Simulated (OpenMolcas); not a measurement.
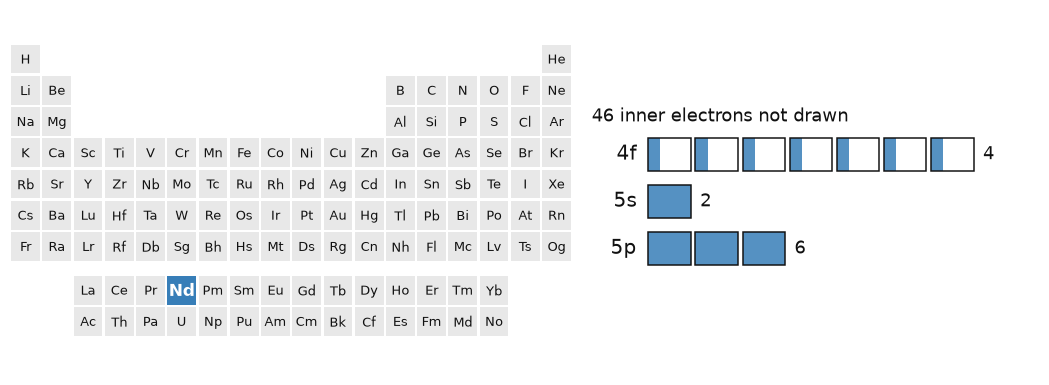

Left, the place of neodymium in the periodic table; right, the outer shells of the leading configuration of the lowest level: a box for each of the 2l + 1 orbitals, shaded by the share of the shell that is filled, with the electron count at the right.

## Multiconfigurational calculation for Nd²⁺ (part 1 of 2)

- system: Nd²⁺.
- method: state-averaged CASSCF, active space 4 electrons in the shell 4f, basis ANO-R2, X2C scalar Hamiltonian, spin-orbit coupling by RASSI with atomic mean-field integrals (OpenMolcas)

**The input**
```
&GATEWAY
Coord
1

Nd 0.0 0.0 0.0
Basis=ANO-R2
Group=XYZ
NoMove
AngMom=0.0 0.0 0.0
AMFI
&SEWARD
&RASSCF
FileOrb=start.orb
Symmetry=1
Spin=5
nActEl=4 0 0
Inactive=15 12
Ras2=0 7
CIRoot=35 35 1
SDav=35
CIMx=300
Iter=120 100
PrWF=0.3
OrbListing=Nothing
MaxOrb=0
Atom
>>> COPY $Project.JobIph JOB001
&RASSCF
FileOrb=start.orb
Symmetry=1
Spin=3
nActEl=4 0 0
Inactive=15 12
Ras2=0 7
CIRoot=210 210 1
SDav=210
CIMx=300
Iter=120 100
PrWF=0.3
OrbListing=Nothing
MaxOrb=0
Atom
>>> COPY $Project.JobIph JOB002
&RASSCF
FileOrb=start.orb
Symmetry=1
Spin=1
nActEl=4 0 0
Inactive=15 12
Ras2=0 7
CIRoot=196 196 1
SDav=196
CIMx=300
Iter=120 100
PrWF=0.3
OrbListing=Nothing
MaxOrb=0
Atom
>>> COPY $Project.JobIph JOB003
&RASSI
NrOfJobIphs=3 35 106 31
1 2 3 4 5 6 7 8 9 10 11 12 13 14 15 16 17 18 19 20 21 22 23 24 25 26 27
28 29 30 31 32 33 34 35
1 2 3 4 5 6 7 8 9 10 11 12 13 14 15 16 17 18 19 20 21 22 23 24 25 26 27
28 29 30 31 32 33 34 35 36 37 38 39 40 41 42 43 44 45 46 47 48 49 50 51
52 53 54 55 56 57 58 59 60 61 62 63 64 65 66 67 68 69 70 71 72 73 74 75
76 77 78 79 80 81 82 83 84 85 86 87 88 89 90 91 92 93 94 95 96 97 98 99
100 101 102 103 104 105 106
1 2 3 4 5 6 7 8 9 10 11 12 13 14 15 16 17 18 19 20 21 22 23 24 25 26 27
28 29 30 31
IphNames
JOB001
JOB002
JOB003
EJob
SpinOrbit
DIPRint=1.0
SOCoupling=1000.0
Subsets=2
Property=9
'ANGMOM' 1 'ANGMOM' 2 'ANGMOM' 3 'MLTPL  1' 1 'MLTPL  1' 2 'MLTPL  1' 3
'AMFI' 1 'AMFI' 2 'AMFI' 3
SOProperty=3
'ANGMOM' 1 'ANGMOM' 2 'ANGMOM' 3
```

The file start.orb holds starting orbitals from an earlier step. A driver script formed the levels outside the program, from RASSI's spin-orbit matrix and the active-space energies, averaged over the components of each term or state.

Hardware: 1 CPU thread, shared host.

Command:
```bash
OMP_NUM_THREADS=1 MOLCAS_MEM=2252 MOLCAS_PROJECT=a pymolcas a.inp > a.log  # once for each step of the input, in one work folder
```

**Output (extracts)**
```
--- SEWARD ---
Basis set label: ND.ANO-R...8S7P4D3F1G.

      Electronic valence basis set:
      ------------------
      Associated Effective Charge  60.000000 au
      Associated Actual Charge     60.000000 au
      Nuclear Model: Finite nucleus - Gaussian distribution
        Gaussian exponent, Xi/bohr**(-2):  1.72717E+08

      Shell  nPrim  nBasis  Cartesian Spherical Contaminant
         s      25       8        X
         p      19       7        X
         d      12       4                 X
         f      10       3                 X
         g       5       1                 X
                  Relativistic X2C integrals
                  Atomic mean-field integrals
--- RASSCF ---
Wave function specifications:
      -----------------------------

      Number of closed shell electrons          54
      Number of electrons in active shells       4
      Max number of holes in RAS1 space          0
      Max nr of electrons in RAS3 space          0
      Number of inactive orbitals               27
      Number of active orbitals                  7
      Number of secondary orbitals              45
      Spin quantum number                      2.0
      State symmetry                             1
Orbital specifications:
      -----------------------

      Symmetry species                           1   2
                                                ag  au
      Frozen orbitals                            0   0
      Inactive orbitals                         15  12
      Active orbitals                            0   7
      RAS1 orbitals                              0   0
      RAS2 orbitals                              0   7
      RAS3 orbitals                              0   0
      Secondary orbitals                        22  23
      Deleted orbitals                           0   0
      Number of basis functions                 37  42
      Number of CSFs                            35
      Number of root(s) required                35
      Iter CI   SX   CI       RASSCF       Energy    max ROT     max BLB   max BLB  Level Ln srch  Step   QN
          iter iter root      energy       change     param      element    value   shift minimum  type update
 Nr of preliminary CI iterations:   1
      Total energies have been shifted. Add                -9000.00 au
        1   1   11    0  -619.07160752    0.00E+00  -8.68E-02   15  18 1 -7.96E-02*  0.00   0.00    SX    NO
        2   1   11    0  -619.05937687    1.22E-02* -1.08E-01*  14  28 1 -9.44E-02*  0.00   0.00    SX    NO
        3   1   11    0  -619.05531839    4.06E-03*  1.50E-01*  12  26 1  1.12E-01*  0.00   0.00    SX    NO
        4   1   10    0  -619.00652925    4.88E-02* -1.60E-01*  10  24 1 -1.55E-01*  0.00   0.00    SX    NO
        5   1   11    0  -619.02656960   -2.00E-02*  8.92E-02   10  24 1  1.73E-01*  0.00   0.52    SX   YES
        6   1    9    0  -619.08240307   -5.58E-02* -1.77E-02   16  32 2  1.31E-02*  0.00   0.87    QN   YES
        7   1   10    0  -619.08539929   -3.00E-03* -7.04E-03   11  25 1 -1.03E-02*  0.00   1.15    QN   YES
        8   1    8    0  -619.08572496   -3.26E-04* -4.10E-04    7  26 2  1.19E-03*  0.00   0.95    QN   YES
        9   1    8    0  -619.08572681   -1.85E-06*  2.92E-05    9  28 2  1.24E-04*  0.00   1.03    QN   YES
       10   1    6    0  -619.08572683   -2.05E-08* -2.98E-06   15  16 1 -8.65E-06   0.00   1.07    QN   YES
       11   1    2    0  -619.08572683   -1.36E-10  -9.06E-08   15  16 1 -3.55E-07   0.00   1.00    QN   YES
      Convergence after 11 iterations
       12   1    2    0  -619.08572683    5.46E-12  -9.06E-08   12  25 2 -1.28E-07   0.00   1.00    QN   YES
      Natural orbitals and occupation numbers for root  1
      sym 2:   0.855260   0.210194   0.433798   0.629161   0.681102   0.370266   0.820220
      Natural orbitals and occupation numbers for root  2
      sym 2:   0.115398   0.888321   0.665158   0.720780   0.349800   0.324422   0.936121
      Natural orbitals and occupation numbers for root  3
      sym 2:   0.284756   0.902662   0.182517   0.708788   0.849198   0.767335   0.304745
::    RASSCF root number  1 Total energy:  -9619.14625243
::    RASSCF root number  2 Total energy:  -9619.14625243
::    RASSCF root number  3 Total energy:  -9619.14625243
::    RASSCF root number  4 Total energy:  -9619.14625243
::    RASSCF root number  5 Total energy:  -9619.14625243
::    RASSCF root number  6 Total energy:  -9619.14625243
::    RASSCF root number  7 Total energy:  -9619.14625243
::    RASSCF root number  8 Total energy:  -9619.14625243
::    RASSCF root number  9 Total energy:  -9619.14625243
::    RASSCF root number 10 Total energy:  -9619.14625243
::    RASSCF root number 11 Total energy:  -9619.14625243
::    RASSCF root number 12 Total energy:  -9619.14625243
::    RASSCF root number 13 Total energy:  -9619.14625243
::    RASSCF root number 14 Total energy:  -9619.08572683
::    RASSCF root number 15 Total energy:  -9619.08572683
::    RASSCF root number 16 Total energy:  -9619.08572683
::    RASSCF root number 17 Total energy:  -9619.08572683
::    RASSCF root number 18 Total energy:  -9619.08572683
::    RASSCF root number 19 Total energy:  -9619.08572683
::    RASSCF root number 20 Total energy:  -9619.08572683
::    RASSCF root number 21 Total energy:  -9619.08572683
::    RASSCF root number 22 Total energy:  -9619.05114077
::    RASSCF root number 23 Total energy:  -9619.05114077
::    RASSCF root number 24 Total energy:  -9619.05114077
::    RASSCF root number 25 Total energy:  -9619.05114077
::    RASSCF root number 26 Total energy:  -9619.05114077
::    RASSCF root number 27 Total energy:  -9619.05114077
::    RASSCF root number 28 Total energy:  -9619.05114077
::    RASSCF root number 29 Total energy:  -9619.05114077
::    RASSCF root number 30 Total energy:  -9619.05114077
--- RASSCF ---
Wave function specifications:
      -----------------------------

      Number of closed shell electrons          54
      Number of electrons in active shells       4
      Max number of holes in RAS1 space          0
      Max nr of electrons in RAS3 space          0
      Number of inactive orbitals               27
      Number of active orbitals                  7
      Number of secondary orbitals              45
      Spin quantum number                      1.0
      State symmetry                             1
Orbital specifications:
      -----------------------

      Symmetry species                           1   2
                                                ag  au
      Frozen orbitals                            0   0
      Inactive orbitals                         15  12
      Active orbitals                            0   7
      RAS1 orbitals                              0   0
      RAS2 orbitals                              0   7
      RAS3 orbitals                              0   0
      Secondary orbitals                        22  23
      Deleted orbitals                           0   0
      Number of basis functions                 37  42
      Number of CSFs                           210
      Number of root(s) required               210
      Iter CI   SX   CI       RASSCF       Energy    max ROT     max BLB   max BLB  Level Ln srch  Step   QN
          iter iter root      energy       change     param      element    value   shift minimum  type update
 Nr of preliminary CI iterations:   1
      Total energies have been shifted. Add                -9000.00 au
        1   1    4    0  -618.96432781    0.00E+00   2.47E-02   16  32 2 -1.07E-02*  0.00   0.00    SX    NO
        2   1   10    0  -618.96418363    1.44E-04* -2.55E-02   10  28 1 -2.04E-02*  0.00   0.00    SX    NO
        3   1   10    0  -618.96321082    9.73E-04* -3.73E-02   10  28 1  2.72E-02*  0.00   0.00    SX    NO
        4   1   10    0  -618.96044071    2.77E-03*  4.94E-02   10  28 1 -3.98E-02*  0.00   0.00    SX    NO
        5   1   10    0  -618.95750364    2.94E-03* -3.74E-02   10  28 1  5.35E-02*  0.00   0.44    SX   YES
        6   1    9    0  -618.96458796   -7.08E-03*  7.94E-03   10  28 1 -1.44E-02*  0.00   0.75    QN   YES
        7   1    9    0  -618.96543988   -8.52E-04*  2.45E-03   10  28 1 -2.92E-03*  0.00   1.26    QN   YES
        8   1    8    0  -618.96547994   -4.01E-05* -1.06E-04   15  17 1  2.21E-04*  0.00   0.95    QN   YES
        9   1    7    0  -618.96548010   -1.55E-07* -1.03E-05    9  27 2  3.98E-05   0.00   1.01    QN   YES
       10   1    5    0  -618.96548010   -2.67E-09   2.01E-06   10  28 1 -8.09E-06   0.00   0.91    QN   YES
      Convergence after 10 iterations
       11   1    5    0  -618.96548010   -1.69E-10   2.01E-06   10  20 2  1.89E-07   0.00   0.91    QN   YES
      Natural orbitals and occupation numbers for root  1
      sym 2:   0.593683   0.591285   0.532090   0.581241   0.594872   0.541124   0.565704
      Natural orbitals and occupation numbers for root  2
      sym 2:   0.597669   0.531342   0.600920   0.559380   0.579240   0.546776   0.584672
      Natural orbitals and occupation numbers for root  3
      sym 2:   0.598443   0.547695   0.584662   0.572679   0.535770   0.595928   0.564824
::    RASSCF root number  1 Total energy:  -9619.07376370
::    RASSCF root number  2 Total energy:  -9619.07376370
::    RASSCF root number  3 Total energy:  -9619.07376370
::    RASSCF root number  4 Total energy:  -9619.07376370
::    RASSCF root number  5 Total energy:  -9619.07376370
::    RASSCF root number  6 Total energy:  -9619.07376370
::    RASSCF root number  7 Total energy:  -9619.07376370
::    RASSCF root number  8 Total energy:  -9619.07376370
::    RASSCF root number  9 Total energy:  -9619.07376370
::    RASSCF root number 10 Total energy:  -9619.07376370
::    RASSCF root number 11 Total energy:  -9619.07376370
::    RASSCF root number 12 Total energy:  -9619.07376370
::    RASSCF root number 13 Total energy:  -9619.07376370
::    RASSCF root number 14 Total energy:  -9619.07376370
::    RASSCF root number 15 Total energy:  -9619.07376370
::    RASSCF root number 16 Total energy:  -9619.05412502
::    RASSCF root number 17 Total energy:  -9619.05412502
::    RASSCF root number 18 Total energy:  -9619.05412502
::    RASSCF root number 19 Total energy:  -9619.05412502
::    RASSCF root number 20 Total energy:  -9619.05412502
::    RASSCF root number 21 Total energy:  -9619.05412502
::    RASSCF root number 22 Total energy:  -9619.05412502
::    RASSCF root number 23 Total energy:  -9619.05412502
::    RASSCF root number 24 Total energy:  -9619.05412502
::    RASSCF root number 25 Total energy:  -9619.05412502
::    RASSCF root number 26 Total energy:  -9619.05412502
::    RASSCF root number 27 Total energy:  -9619.04654604
::    RASSCF root number 28 Total energy:  -9619.04654604
::    RASSCF root number 29 Total energy:  -9619.04654604
::    RASSCF root number 30 Total energy:  -9619.04654604
--- RASSCF ---
Wave function specifications:
      -----------------------------

      Number of closed shell electrons          54
      Number of electrons in active shells       4
      Max number of holes in RAS1 space          0
      Max nr of electrons in RAS3 space          0
      Number of inactive orbitals               27
      Number of active orbitals                  7
      Number of secondary orbitals              45
      Spin quantum number                      0.0
      State symmetry                             1
Orbital specifications:
      -----------------------

      Symmetry species                           1   2
                                                ag  au
      Frozen orbitals                            0   0
      Inactive orbitals                         15  12
      Active orbitals                            0   7
      RAS1 orbitals                              0   0
      RAS2 orbitals                              0   7
      RAS3 orbitals                              0   0
      Secondary orbitals                        22  23
      Deleted orbitals                           0   0
      Number of basis functions                 37  42
      Number of CSFs                           196
      Number of root(s) required               196
      Iter CI   SX   CI       RASSCF       Energy    max ROT     max BLB   max BLB  Level Ln srch  Step   QN
          iter iter root      energy       change     param      element    value   shift minimum  type update
 Nr of preliminary CI iterations:   1
      Total energies have been shifted. Add                -9000.00 au
        1   1    4    0  -618.90593917    0.00E+00   1.24E-02   16  32 2 -5.43E-03*  0.00   0.00    SX    NO
        2   1    9    0  -618.90592478    1.44E-05*  1.26E-02   10  25 1 -1.01E-02*  0.00   0.00    SX    NO
        3   1    9    0  -618.90567174    2.53E-04* -1.82E-02   10  25 1  1.35E-02*  0.00   0.00    SX    NO
        4   1    9    0  -618.90507961    5.92E-04*  2.46E-02   10  25 1 -1.94E-02*  0.00   0.00    SX    NO
        5   1   10    0  -618.90419817    8.81E-04*  2.10E-02   10  25 1  2.65E-02*  0.00   0.43    SX   YES
        6   1    9    0  -618.90575176   -1.55E-03* -6.14E-03   10  25 1 -1.20E-02*  0.00   0.67    QN   YES
        7   1    9    0  -618.90622789   -4.76E-04* -1.03E-03   10  25 1 -1.19E-03*  0.00   1.13    QN   YES
        8   1    8    0  -618.90623503   -7.14E-06* -8.20E-05   10  20 2 -7.20E-05   0.00   0.95    QN   YES
        9   1    6    0  -618.90623507   -4.29E-08* -1.17E-05    9  27 2  3.73E-05   0.00   0.87    QN   YES
       10   1    5    0  -618.90623508   -2.25E-09  -1.68E-06   10  20 1  1.61E-06   0.00   0.99    QN   YES
      Convergence after 10 iterations
       11   1    5    0  -618.90623508   -3.46E-11  -1.68E-06   15  17 1  3.97E-07   0.00   0.99    QN   YES
      Natural orbitals and occupation numbers for root  1
      sym 2:   0.539962   0.600844   0.662736   0.305116   0.797397   0.371352   0.722593
      Natural orbitals and occupation numbers for root  2
      sym 2:   0.307705   0.618566   0.808729   0.249383   0.445327   0.848150   0.722139
      Natural orbitals and occupation numbers for root  3
      sym 2:   0.529303   0.374225   0.718295   0.434509   0.562781   0.613679   0.767208
::    RASSCF root number  1 Total energy:  -9619.02988001
::    RASSCF root number  2 Total energy:  -9619.02988001
::    RASSCF root number  3 Total energy:  -9619.02988001
::    RASSCF root number  4 Total energy:  -9619.02988001
::    RASSCF root number  5 Total energy:  -9619.02988001
::    RASSCF root number  6 Total energy:  -9619.02988001
::    RASSCF root number  7 Total energy:  -9619.02988001
::    RASSCF root number  8 Total energy:  -9619.02988001
::    RASSCF root number  9 Total energy:  -9619.02988001
::    RASSCF root number 10 Total energy:  -9619.02988001
::    RASSCF root number 11 Total energy:  -9619.02988001
::    RASSCF root number 12 Total energy:  -9619.02988001
::    RASSCF root number 13 Total energy:  -9619.02988001
::    RASSCF root number 14 Total energy:  -9619.02988001
::    RASSCF root number 15 Total energy:  -9619.02988001
::    RASSCF root number 16 Total energy:  -9619.02988001
::    RASSCF root number 17 Total energy:  -9619.02988001
::    RASSCF root number 18 Total energy:  -9619.01713017
::    RASSCF root number 19 Total energy:  -9619.01713017
::    RASSCF root number 20 Total energy:  -9619.01713017
::    RASSCF root number 21 Total energy:  -9619.01713017
::    RASSCF root number 22 Total energy:  -9619.01713017
::    RASSCF root number 23 Total energy:  -9619.00736258
::    RASSCF root number 24 Total energy:  -9619.00736258
::    RASSCF root number 25 Total energy:  -9619.00736258
::    RASSCF root number 26 Total energy:  -9619.00736258
::    RASSCF root number 27 Total energy:  -9619.00736258
::    RASSCF root number 28 Total energy:  -9619.00736258
::    RASSCF root number 29 Total energy:  -9619.00736258
::    RASSCF root number 30 Total energy:  -9619.00736258
```

(Continued in part 2.) Outcome of the run: converged.

The OpenMolcas run behind this took 1.8 min (wall time) on one thread (processor not recorded).
